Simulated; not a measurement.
**TiCH3 (sextet): geometry optimisation**

Aim: relax a generated start of TiCH3 (sextet) and see which bonds hold.

Method: UKS PBE0/def2-TZVP; program: unnamed code, Gaussian basis.

### Step 1. Starting geometry

5 atoms, charge 0, spin multiplicity 6.

Atoms are counted from 1 here; the program's logs count them from 0.

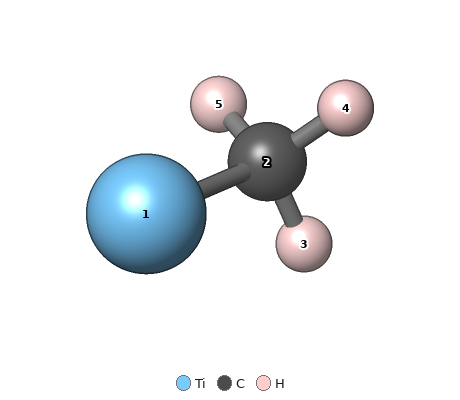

As it starts; titanium blue, carbon dark grey, hydrogen pink; atoms are numbered from 1 in the order of the file.

As a file:

```csv
atom,x (Å),y (Å),z (Å)
Ti1,-0.5093,0.0000,0.0000
C2,1.5460,0.0000,0.0000
H3,1.9205,-1.0033,0.0022
H4,1.9205,0.5035,0.8678
H5,1.9205,0.4998,-0.8700
```

The start was built by rule and, where that kept it together, relaxed with GFN2-xTB. Sticks and bond lists go by distance. 

### Step 2. The run

File in.yaml:

```yaml
crystal:
  periodic: [false, false, false]
  atoms:
    - {symbol: Ti, position_ang: [-0.509254, 0.000000, 0.000000]}
    - {symbol: C, position_ang: [1.546046, 0.000000, 0.000000]}
    - {symbol: H, position_ang: [1.920546, -1.003285, 0.002171]}
    - {symbol: H, position_ang: [1.920546, 0.503523, 0.867784]}
    - {symbol: H, position_ang: [1.920546, 0.499762, -0.869956]}
basis:
  gaussian: {orbitals: def2-TZVP}
magnetization: {spin_polarized: true, initial_magnetization: 5}
hamiltonian: {xc: pbe0}
relax: {f_tol: 0.004, max_steps: 80}
```

On the command line:

```bash
dft run in.yaml --threads 1 --pin off --events-out ev --progress --plain --max-ram 2176MiB
```

Standard output:

```text
Functional definition: PBE0
  name "PBE0"
  cite "Adamo & Barone, J. Chem. Phys. 110, 6158 (1999) doi:10.1063/1.478522"
  cite "Perdew, Burke & Ernzerhof, Phys. Rev. Lett. 77, 3865 (1996) doi:10.1103/PhysRevLett.77.3865"
  parent pbe
  parameter a = 0.25
  parameter kappa = 0.804
  parameter beta = 0.06672455060314922
  exchange = (1 - a)*pbe_x(kappa = kappa, mu = beta*pi^2/3) + a*exact_x
  correlation = pbe_c(beta = beta)
778 factors; their error is unknown
mean field evaluation 1: about -24179.4010 eV, gradient 4.6e1 eV
mean field evaluation 2: about -24142.2256 eV, gradient 8.8e1 eV
mean field evaluation 4: about -24187.9494 eV, gradient 6.2e0 eV
mean field evaluation 8: about -24188.2186 eV, gradient 1.6e-1 eV
mean field evaluation 16: about -24188.3435 eV, gradient 5.1e-3 eV
mean field evaluation 32: about -24188.3435 eV, gradient 7.3e-5 eV
mean field evaluation 64: about -24188.3435 eV, gradient 8.9e-4 eV
mean field evaluation 96: about -24188.3435 eV, gradient 4.5e-10 eV
mean field -24188.34353180 eV, -888.9052293457 hartree, gradient 1.9e-11 eV, S^2 8.753050; 12 other end points of the search recorded, 0 dependent functions left out
the calculation of the forces begins
reference -24188.34357144 eV, -888.9052308021 hartree; 18, 13 occupied and 76, 81 virtual orbitals, 778 factors
relax step   1: F+E_penalty+E_count = -24188.34353180 eV  Δ(F+E_penalty+E_count) = +0.000e0 eV  max|allowed force component| = 4.304e0 eV/Å  Δτ_max = 0.0000 Å  (792 SCF iters, accepted)
these checks for a lower state are left out or cut short: starts, cluster_reference, orbital_swaps, neighbouring_geometries, increment
778 factors; their error is unknown
mean field evaluation 128: about -24188.9731 eV, gradient 2.5e-1 eV
mean field -24188.97428436 eV, -888.9284090746 hartree, gradient 8.1e-6 eV, S^2 8.753783; 0 other end points of the search recorded, 0 dependent functions left out
the calculation of the forces begins
reference -24188.97432389 eV, -888.9284105274 hartree; 18, 13 occupied and 76, 81 virtual orbitals, 778 factors
relax step   2: F+E_penalty+E_count = -24188.97428436 eV  Δ(F+E_penalty+E_count) = -6.308e-1 eV  max|allowed force component| = 2.551e0 eV/Å  Δτ_max = 0.1071 Å  (72 SCF iters, accepted)
these checks for a lower state are left out or cut short: starts, cluster_reference, orbital_swaps, neighbouring_geometries, increment
778 factors; their error is unknown
mean field evaluation 160: about -24189.2152 eV, gradient 7.3e-3 eV
mean field evaluation 192: about -24189.2154 eV, gradient 2.5e-5 eV
mean field -24189.21538950 eV, -888.9372695252 hartree, gradient 1.5e-10 eV, S^2 8.754548; 1 other end points of the search recorded, 0 dependent functions left out
the calculation of the forces begins
reference -24189.21542840 eV, -888.9372709547 hartree; 18, 13 occupied and 76, 81 virtual orbitals, 778 factors
relax step   3: F+E_penalty+E_count = -24189.21538950 eV  Δ(F+E_penalty+E_count) = -2.411e-1 eV  max|allowed force component| = 1.827e0 eV/Å  Δτ_max = 0.2000 Å  (589 SCF iters, accepted)
these checks for a lower state are left out or cut short: starts, cluster_reference, orbital_swaps, neighbouring_geometries, increment
778 factors; their error is unknown
mean field -24189.34800305 eV, -888.9421429829 hartree, gradient 3.7e-6 eV, S^2 8.754807; 0 other end points of the search recorded, 0 dependent functions left out
the calculation of the forces begins
reference -24189.34804175 eV, -888.9421444053 hartree; 18, 13 occupied and 76, 81 virtual orbitals, 778 factors
relax step   4: F+E_penalty+E_count = -24189.34800305 eV  Δ(F+E_penalty+E_count) = -1.326e-1 eV  max|allowed force component| = 4.402e-1 eV/Å  Δτ_max = 0.0980 Å  (72 SCF iters, accepted)
these checks for a lower state are left out or cut short: starts, cluster_reference, orbital_swaps, neighbouring_geometries, increment
778 factors; their error is unknown
mean field evaluation 224: about -24189.3737 eV, gradient 4.6e-5 eV
mean field -24189.37373979 eV, -888.9430887908 hartree, gradient 3.6e-7 eV, S^2 8.754866; 0 other end points of the search recorded, 0 dependent functions left out
the calculation of the forces begins
reference -24189.37377837 eV, -888.9430902086 hartree; 18, 13 occupied and 76, 81 virtual orbitals, 778 factors
relax step   5: F+E_penalty+E_count = -24189.37373979 eV  Δ(F+E_penalty+E_count) = -2.574e-2 eV  max|allowed force component| = 9.764e-2 eV/Å  Δτ_max = 0.1103 Å  (138 SCF iters, accepted)
these checks for a lower state are left out or cut short: starts, cluster_reference, orbital_swaps, neighbouring_geometries, increment
778 factors; their error is unknown
mean field -24189.38223941 eV, -888.9434011463 hartree, gradient 3.1e-7 eV, S^2 8.755051; 0 other end points of the search recorded, 0 dependent functions left out
the calculation of the forces begins
reference -24189.38227799 eV, -888.9434025641 hartree; 18, 13 occupied and 76, 81 virtual orbitals, 778 factors
relax step   6: F+E_penalty+E_count = -24189.38223941 eV  Δ(F+E_penalty+E_count) = -8.500e-3 eV  max|allowed force component| = 1.174e-1 eV/Å  Δτ_max = 0.1053 Å  (146 SCF iters, accepted)
these checks for a lower state are left out or cut short: starts, cluster_reference, orbital_swaps, neighbouring_geometries, increment
778 factors; their error is unknown
mean field evaluation 256: about -24189.3884 eV, gradient 2.0e-5 eV
mean field -24189.38843536 eV, -888.9436288433 hartree, gradient 4.6e-6 eV, S^2 8.754878; 0 other end points of the search recorded, 0 dependent functions left out
the calculation of the forces begins
reference -24189.38847351 eV, -888.9436302452 hartree; 18, 13 occupied and 76, 81 virtual orbitals, 778 factors
relax step   7: F+E_penalty+E_count = -24189.38843536 eV  Δ(F+E_penalty+E_count) = -6.196e-3 eV  max|allowed force component| = 1.778e-1 eV/Å  Δτ_max = 0.1931 Å  (73 SCF iters, accepted)
these checks for a lower state are left out or cut short: starts, cluster_reference, orbital_swaps, neighbouring_geometries, increment
778 factors; their error is unknown
mean field -24189.39600093 eV, -888.9439068727 hartree, gradient 9.8e-8 eV, S^2 8.755012; 0 other end points of the search recorded, 0 dependent functions left out
the calculation of the forces begins
reference -24189.39603877 eV, -888.9439082634 hartree; 18, 13 occupied and 76, 81 virtual orbitals, 778 factors
relax step   8: F+E_penalty+E_count = -24189.39600093 eV  Δ(F+E_penalty+E_count) = -7.566e-3 eV  max|allowed force component| = 2.884e-2 eV/Å  Δτ_max = 0.1288 Å  (209 SCF iters, accepted)
these checks for a lower state are left out or cut short: starts, cluster_reference, orbital_swaps, neighbouring_geometries, increment
778 factors; their error is unknown
mean field evaluation 288: about -24189.3969 eV, gradient 2.7e-5 eV
mean field -24189.39692438 eV, -888.9439408087 hartree, gradient 2.2e-10 eV, S^2 8.755015; 0 other end points of the search recorded, 0 dependent functions left out
the calculation of the forces begins
reference -24189.39696212 eV, -888.9439421958 hartree; 18, 13 occupied and 76, 81 virtual orbitals, 778 factors
relax step   9: F+E_penalty+E_count = -24189.39692438 eV  Δ(F+E_penalty+E_count) = -9.234e-4 eV  max|allowed force component| = 1.886e-2 eV/Å  Δτ_max = 0.0403 Å  (202 SCF iters, accepted)
these checks for a lower state are left out or cut short: starts, cluster_reference, orbital_swaps, neighbouring_geometries, increment
778 factors; their error is unknown
mean field -24189.40063495 eV, -888.9440771697 hartree, gradient 1.6e-10 eV, S^2 8.755046; 0 other end points of the search recorded, 0 dependent functions left out
the calculation of the forces begins
reference -24189.40067244 eV, -888.9440785475 hartree; 18, 13 occupied and 76, 81 virtual orbitals, 778 factors
relax step  10: F+E_penalty+E_count = -24189.40063495 eV  Δ(F+E_penalty+E_count) = -3.711e-3 eV  max|allowed force component| = 5.161e-2 eV/Å  Δτ_max = 0.1941 Å  (202 SCF iters, accepted)
these checks for a lower state are left out or cut short: starts, cluster_reference, orbital_swaps, neighbouring_geometries, increment
778 factors; their error is unknown
mean field evaluation 320: about -24189.2717 eV, gradient 9.3e-1 eV
mean field -24189.40339953 eV, -888.9441787663 hartree, gradient 3.8e-9 eV, S^2 8.755067; 0 other end points of the search recorded, 0 dependent functions left out
the calculation of the forces begins
reference -24189.40343718 eV, -888.9441801497 hartree; 18, 13 occupied and 76, 81 virtual orbitals, 778 factors
relax step  11: F+E_penalty+E_count = -24189.40339953 eV  Δ(F+E_penalty+E_count) = -2.765e-3 eV  max|allowed force component| = 6.559e-2 eV/Å  Δτ_max = 0.1942 Å  (205 SCF iters, accepted)
these checks for a lower state are left out or cut short: starts, cluster_reference, orbital_swaps, neighbouring_geometries, increment
778 factors; their error is unknown
mean field evaluation 352: about -24189.4054 eV, gradient 9.1e-4 eV
mean field -24189.40538620 eV, -888.9442517750 hartree, gradient 2.6e-10 eV, S^2 8.755084; 0 other end points of the search recorded, 0 dependent functions left out
the calculation of the forces begins
reference -24189.40542425 eV, -888.9442531732 hartree; 18, 13 occupied and 76, 81 virtual orbitals, 778 factors
relax step  12: F+E_penalty+E_count = -24189.40538620 eV  Δ(F+E_penalty+E_count) = -1.987e-3 eV  max|allowed force component| = 4.307e-2 eV/Å  Δτ_max = 0.1940 Å  (405 SCF iters, accepted)
these checks for a lower state are left out or cut short: starts, cluster_reference, orbital_swaps, neighbouring_geometries, increment
778 factors; their error is unknown
mean field evaluation 384: about -24189.4065 eV, gradient 1.0e-5 eV
mean field -24189.40653557 eV, -888.9442940136 hartree, gradient 2.2e-10 eV, S^2 8.755091; 0 other end points of the search recorded, 0 dependent functions left out
the calculation of the forces begins
reference -24189.40657369 eV, -888.9442954146 hartree; 18, 13 occupied and 76, 81 virtual orbitals, 778 factors
relax step  13: F+E_penalty+E_count = -24189.40653557 eV  Δ(F+E_penalty+E_count) = -1.149e-3 eV  max|allowed force component| = 1.465e-2 eV/Å  Δτ_max = 0.1949 Å  (360 SCF iters, accepted)
these checks for a lower state are left out or cut short: starts, cluster_reference, orbital_swaps, neighbouring_geometries, increment
778 factors; their error is unknown
mean field evaluation 416: about -24189.4014 eV, gradient 1.0e-4 eV
mean field -24189.40141796 eV, -888.9441059449 hartree, gradient 7.0e-10 eV, S^2 8.755030; 0 other end points of the search recorded, 0 dependent functions left out
the calculation of the forces begins
reference -24189.40145565 eV, -888.9441073300 hartree; 18, 13 occupied and 76, 81 virtual orbitals, 778 factors
relax step  14: F+E_penalty+E_count = -24189.40141796 eV  Δ(F+E_penalty+E_count) = +5.118e-3 eV  max|allowed force component| = 1.956e-1 eV/Å  Δτ_max = 0.1968 Å  (265 SCF iters, rejected (line search))
these checks for a lower state are left out or cut short: starts, cluster_reference, orbital_swaps, neighbouring_geometries, increment
778 factors; their error is unknown
mean field evaluation 448: about -24189.4069 eV, gradient 6.1e-6 eV
mean field -24189.40692921 eV, -888.9443084797 hartree, gradient 1.8e-10 eV, S^2 8.755098; 0 other end points of the search recorded, 0 dependent functions left out
the calculation of the forces begins
reference -24189.40696719 eV, -888.9443098754 hartree; 18, 13 occupied and 76, 81 virtual orbitals, 778 factors
relax step  15: F+E_penalty+E_count = -24189.40692921 eV  Δ(F+E_penalty+E_count) = -3.936e-4 eV  max|allowed force component| = 1.799e-2 eV/Å  Δτ_max = 0.0959 Å  (321 SCF iters, accepted)
these checks for a lower state are left out or cut short: starts, cluster_reference, orbital_swaps, neighbouring_geometries, increment
778 factors; their error is unknown
mean field evaluation 480: about -24189.4072 eV, gradient 1.9e-7 eV
mean field -24189.40718602 eV, -888.9443179171 hartree, gradient 2.6e-10 eV, S^2 8.755098; 0 other end points of the search recorded, 0 dependent functions left out
the calculation of the forces begins
reference -24189.40722387 eV, -888.9443193080 hartree; 18, 13 occupied and 76, 81 virtual orbitals, 778 factors
relax step  16: F+E_penalty+E_count = -24189.40718602 eV  Δ(F+E_penalty+E_count) = -2.568e-4 eV  max|allowed force component| = 1.232e-2 eV/Å  Δτ_max = 0.0969 Å  (260 SCF iters, accepted)
these checks for a lower state are left out or cut short: starts, cluster_reference, orbital_swaps, neighbouring_geometries, increment
778 factors; their error is unknown
mean field -24189.40736235 eV, -888.9443243971 hartree, gradient 1.9e-10 eV, S^2 8.755100; 0 other end points of the search recorded, 0 dependent functions left out
the calculation of the forces begins
reference -24189.40740009 eV, -888.9443257843 hartree; 18, 13 occupied and 76, 81 virtual orbitals, 778 factors
relax step  17: F+E_penalty+E_count = -24189.40736235 eV  Δ(F+E_penalty+E_count) = -1.763e-4 eV  max|allowed force component| = 2.198e-3 eV/Å  Δτ_max = 0.1461 Å  (287 SCF iters, accepted)
these checks for a lower state are left out or cut short: starts, cluster_reference, orbital_swaps, neighbouring_geometries, increment
778 factors; their error is unknown
mean field evaluation 512: about -24189.2809 eV, gradient 2.1e-1 eV
mean field -24189.40737515 eV, -888.9443248674 hartree, gradient 4.2e-10 eV, S^2 8.755100; 0 other end points of the search recorded, 0 dependent functions left out
the calculation of the forces begins
reference -24189.40741289 eV, -888.9443262545 hartree; 18, 13 occupied and 76, 81 virtual orbitals, 778 factors
relax step  18: F+E_penalty+E_count = -24189.40737515 eV  Δ(F+E_penalty+E_count) = -1.280e-5 eV  max|allowed force component| = 3.253e-4 eV/Å  Δτ_max = 0.0450 Å  (275 SCF iters, accepted)
these checks for a lower state are left out or cut short: starts, cluster_reference, orbital_swaps, neighbouring_geometries, increment
778 factors; their error is unknown
mean field evaluation 544: about -24189.4074 eV, gradient 1.2e-5 eV
mean field -24189.40737598 eV, -888.9443248980 hartree, gradient 2.0e-10 eV, S^2 8.755100; 0 other end points of the search recorded, 0 dependent functions left out
the calculation of the forces begins
reference -24189.40741372 eV, -888.9443262851 hartree; 18, 13 occupied and 76, 81 virtual orbitals, 778 factors
relax step  19: F+E_penalty+E_count = -24189.40737598 eV  Δ(F+E_penalty+E_count) = -8.334e-7 eV  max|allowed force component| = 3.603e-4 eV/Å  Δτ_max = 0.0109 Å  (278 SCF iters, accepted)
these checks for a lower state are left out or cut short: starts, cluster_reference, orbital_swaps, neighbouring_geometries, increment
778 factors; their error is unknown
mean field evaluation 576: about -24189.4074 eV, gradient 2.8e-3 eV
mean field -24189.40737642 eV, -888.9443249144 hartree, gradient 2.1e-10 eV, S^2 8.755101; 0 other end points of the search recorded, 0 dependent functions left out
the calculation of the forces begins
reference -24189.40741417 eV, -888.9443263014 hartree; 18, 13 occupied and 76, 81 virtual orbitals, 778 factors
relax step  20: F+E_penalty+E_count = -24189.40737642 eV  Δ(F+E_penalty+E_count) = -4.444e-7 eV  max|allowed force component| = 2.017e-3 eV/Å  Δτ_max = 0.0064 Å  (290 SCF iters, accepted)
778 factors; their error is unknown
mean field evaluation 608: about -24189.4038 eV, gradient 1.4e-3 eV
mean field evaluation 640: about -24189.4074 eV, gradient 1.1e-3 eV
mean field evaluation 672: about -24189.4074 eV, gradient 8.0e-3 eV
mean field evaluation 704: about -24189.4060 eV, gradient 2.0e-2 eV
mean field -24189.40737642 eV, -888.9443249144 hartree, gradient 2.2e-10 eV, S^2 8.755101; 7 other end points of the search recorded, 0 dependent functions left out
the calculation of the forces begins
reference -24189.40741417 eV, -888.9443263014 hartree; 18, 13 occupied and 76, 81 virtual orbitals, 778 factors
Total energy: -24189.40741417 eV, -888.9443263014 hartree
Atom 0 at    -2.606128    -0.139572     0.000419 Å, force     0.000055    -0.000053     0.000000 eV/Å
Atom 1 at     2.349722     0.035212    -0.000106 Å, force    -0.000131     0.002017    -0.000013 eV/Å
Atom 2 at     2.126659    -1.021657     0.002144 Å, force    -0.000013    -0.000042     0.000001 eV/Å
Atom 3 at     2.463818     0.565057     0.934240 Å, force     0.000045    -0.000963    -0.001457 eV/Å
Atom 4 at     2.464359     0.560960    -0.936698 Å, force     0.000044    -0.000960     0.001469 eV/Å
Dipole moment:     0.032321     0.004946    -0.000016 e Å
```

It took 8.6 min on 1 thread of Intel Xeon 6975P-C, shared host; peak memory 0.29 GiB.

Relaxation path: (the energy doesn't fall at every step)

```csv
step,energy from step 1 (eV),largest force component (eV/Å)
1,0.0000,4.3043
2,-0.6308,2.5510
3,-0.8719,1.8265
4,-1.0045,0.4402
5,-1.0302,0.0976
6,-1.0387,0.1174
7,-1.0449,0.1778
8,-1.0525,0.0288
9,-1.0534,0.0189
10,-1.0571,0.0516
11,-1.0599,0.0656
12,-1.0619,0.0431
13,-1.0630,0.0146
14,-1.0579,0.1956
15,-1.0634,0.0180
16,-1.0637,0.0123
17,-1.0638,0.0022
18,-1.0638,0.0003
19,-1.0638,0.0004
20,-1.0638,0.0020
```

The force was under the threshold of 0.004 eV/Å already at step 17, but the program went on to step 20.

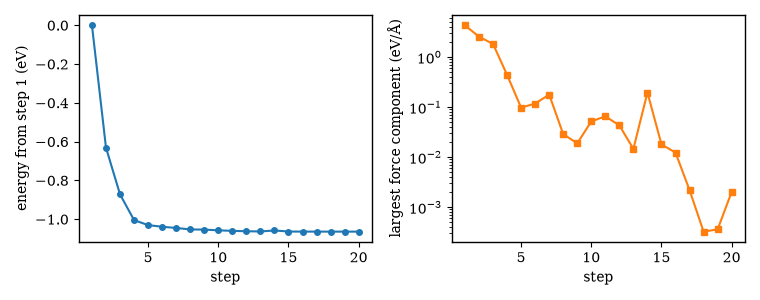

Energy and force, step by step.

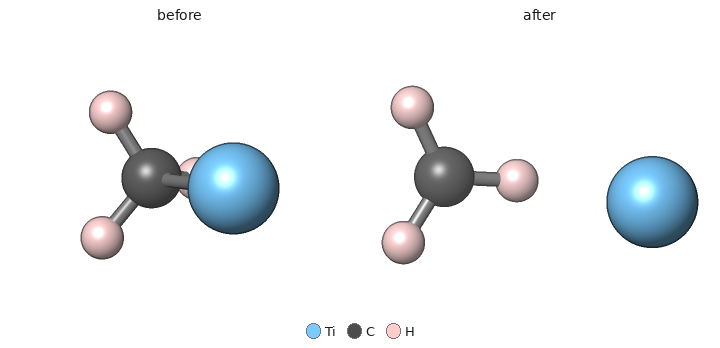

The geometry before (left) and after (right).

Distances of close pairs at the start and the end, largest changes first:

```csv
bond,before (Å),after (Å),change (Å)
Ti1–C2,2.055,4.959,+2.904
C2–H4,1.071,1.080,+0.009
C2–H5,1.071,1.080,+0.009
C2–H3,1.071,1.080,+0.009
```

Mulliken charges at the end point, from the report:

```csv
atom,value (e)
Ti1,0.00
C2,-0.43
H3,0.14
H4,0.14
H5,0.14
```

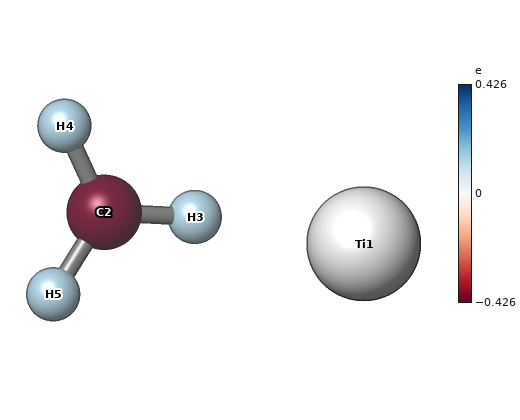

Mulliken charges at the end point, from the report, as colours on the atoms.

At the end: Bond lengths: C2–H3 1.080 Å, C2–H4 1.080 Å, C2–H5 1.080 Å. Angles: H3–C2–H4 120.0°, H3–C2–H5 120.0°, H4–C2–H5 120.0°.

### Step 3. Summary of results

| quantity | value |
| --- | --- |
| steps | 20 |
| energy gained | 1.064 eV |
| shift from the start (rms) | 1.069 Å |
| total energy | -24189.4074 eV |
| dipole moment | 0.16 D |
| ⟨S²⟩ | 8.755 |

**Reading.** By distance, Ti1–C2 opened. Ti1–C2 went from 2.055 to 4.959 Å. No vibrations were run, so this is a stationary point, not a proven minimum, and this spin need not be the ground state's.
